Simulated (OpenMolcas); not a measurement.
Ti³⁺: multiconfigurational calculation

System: Ti³⁺, among 4 point charges of −1.6 e at 2.03 Å, tetrahedron (Td), whose field is part of the energies.
Method: state-averaged SS-CASPT2, IPEA shift 0.25, imaginary shift 0.1 hartree, closed shells 3s 3p correlated, active space 1 electron in the shell 3d, basis ANO-RCC-VDZP, DKH2 scalar Hamiltonian, spin-orbit coupling by RASSI with atomic mean-field integrals (OpenMolcas).

## Output (extracts)
```
--- CASPT2 ---
Orbital specifications:
      -----------------------

      Symmetry species                           1
                                                 a
      Frozen orbitals                            5
      Inactive orbitals                          4
      Active orbitals                            5
      Secondary orbitals                        20
      Deleted orbitals                           0
      Number of basis functions                 34
Type of calculation                        SS-CASPT2
      Fock operator                              state-specific
      IPEA shift                                 0.25
      Real shift                                 0.00
      Imaginary shift                            0.10
      The input orbitals will be transformed to quasi-canonical
Reference energy:        -856.0943466025
      E2 (Non-variational):      -0.2085521234
      Shift correction:          -0.0000861285
      E2 (Variational):          -0.2086382519
      Total energy:            -856.3029848544
      Residual norm:              0.0000008847
      Reference weight:           0.96079
      Contributions to the CASPT2 correlation energy
      Active & Virtual Only:          0.0000000001
      One Inactive Excited:          -0.0398849437
      Two Inactive Excited:          -0.1686671797
Reference energy:        -856.0943466025
      E2 (Non-variational):      -0.2086083019
      Shift correction:          -0.0000862657
      E2 (Variational):          -0.2086945676
      Total energy:            -856.3030411701
      Residual norm:              0.0000009012
      Reference weight:           0.96076
      Contributions to the CASPT2 correlation energy
      Active & Virtual Only:          0.0000000001
      One Inactive Excited:          -0.0399430646
      Two Inactive Excited:          -0.1686652374
::    CASPT2 Root  1     Total energy:   -856.30298485
::    CASPT2 Root  2     Total energy:   -856.30304117
::    CASPT2 Root  3     Total energy:   -856.29326068
::    CASPT2 Root  4     Total energy:   -856.29375759
::    CASPT2 Root  5     Total energy:   -856.29375762
```

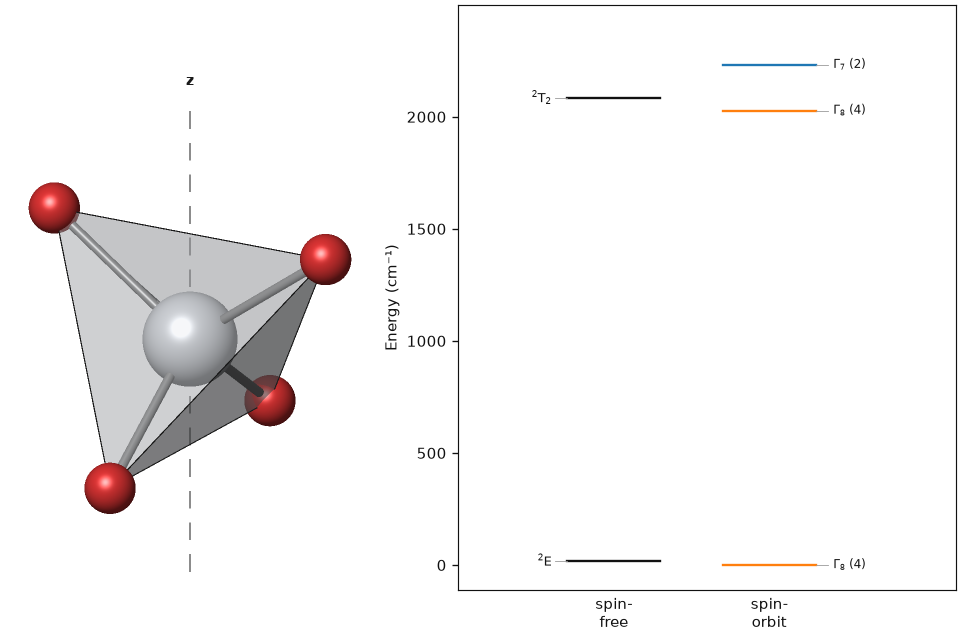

Fig. 1: Ti³⁺ (3d) among 4 point charges of −1.6 e at 2.03 Å, arranged as: tetrahedron (Td), with its levels. Labels give the representation in O, Td, D4 or D3 as the site allows (double group for half-integer spin) where it could be assigned and, in brackets, the degeneracy; spin-free states, where drawn, share the zero of the spin-orbit levels. The ground level is Γ₈, 4-fold degenerate, 100 % from states of spin multiplicity 2. The next level lies at 2,030 cm⁻¹ (Γ₈). The lowest spin-free state is ²E, from the free-ion D term; of the same spin there follows at 2,070 cm⁻¹ (²T₂) above it. A ligand-field fit to the spin-free states gives |10Dq| = 2,070 cm⁻¹.

## The input
```
&GATEWAY
Coord
1

Ti 0.0 0.0 0.0
Basis=ANO-RCC-VDZP
Group=NoSym
NoMove
AngMom=0.0 0.0 0.0
AMFI
XField
4 Angstrom 0
1.172021 1.172021 1.172021 -1.600000
1.172021 -1.172021 -1.172021 -1.600000
-1.172021 1.172021 -1.172021 -1.600000
-1.172021 -1.172021 1.172021 -1.600000
&SEWARD
&RASSCF
FileOrb=start.orb
Symmetry=1
Spin=2
nActEl=1 0 0
Inactive=9
Ras2=5
CIRoot=5 5 1
SDav=5
CIMx=300
Iter=120 100
PrWF=0.3
OrbListing=Nothing
MaxOrb=0
>>> COPY $Project.JobIph JOB001
&RASSI
NrOfJobIphs=1 5
1 2 3 4 5
IphNames
JOB001
EJob
SpinOrbit
DIPRint=1.0
SOCoupling=1000.0
Subsets=2
Property=9
'ANGMOM' 1 'ANGMOM' 2 'ANGMOM' 3 'MLTPL  1' 1 'MLTPL  1' 2 'MLTPL  1' 3
'AMFI' 1 'AMFI' 2 'AMFI' 3
SOProperty=3
'ANGMOM' 1 'ANGMOM' 2 'ANGMOM' 3
>>> COPY JOB001 $Project.JobIph
&CASPT2
Multistate=5 1 2 3 4 5
NoMult
Frozen=5
IPEA=0.25
Imaginary=0.1
MaxIter=60
WThr=0.0 0.3 0.05
PrWF=0.5
NoMix
```

The file start.orb holds starting orbitals from an earlier step. A driver script formed the levels outside the program, from RASSI's spin-orbit matrix and the CASPT2 energies (for multi-state variants, the effective Hamiltonian), averaged over the components of each term or state. The log and the time are those of the CASPT2 step.

Launched with:
```bash
OMP_NUM_THREADS=1 MOLCAS_MEM=1689 MOLCAS_PROJECT=a pymolcas a.inp > a.log  # once for each step of the input, in one work folder
```

## Summary

| quantity | value |
| --- | --- |
| outcome | converged |
| energy of the lowest spin-free term | −856.30301 hartree |
| energy of the lowest spin-orbit level | −856.30309 hartree |
| CASPT2 correlation energy | −0.2087 hartree |
| largest spread among components of a term | 109.1 cm⁻¹ |
| lowest reference weight | 0.961 |
| hardware | 1 thread of Arm Neoverse V1, 24 GiB of memory available, shared host |
| wall time | 0.52 s |

## Notes

The components of ²T2, which symmetry makes degenerate, are split by 109 cm⁻¹ in CASPT2. This is an artefact; the levels of such states rest on averages and are uncertain by about as much. To bear in mind: point charges lack covalency, field too small at true ligand charges.
